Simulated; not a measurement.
# The crystal structure of EuI₂

EuI₂ in the orthorhombic space group Pnma; a = 12.438 Å, b = 4.935 Å and c = 8.426 Å. Cell and atoms were relaxed with PBE.

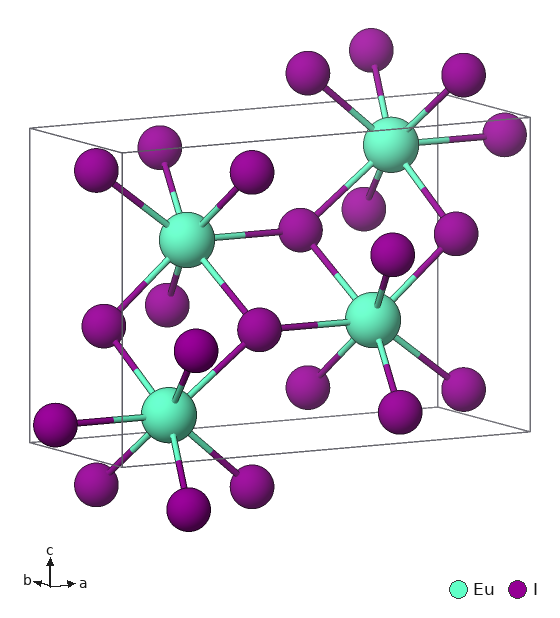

The frame is the conventional cell. Atoms beyond the cell are drawn where they complete the neighbours of those inside.

Around each Eu lie seven I, five at 3.29–3.36 Å and two at 3.45–3.46 Å. The bonds link all atoms into one three-dimensional net.

With 4 formula units in a cell of 517.2 Å³ the density is 5.21 g/cm³. The run says nothing on whether this crystal structure is the stable one.

Measured cost: 3.9 min on 4 threads of Arm Neoverse V2, shared host (cell relaxation, PBE, spin-polarised, EuI2, 12 atoms, k-mesh 3×6×3, cutoff 420 eV).
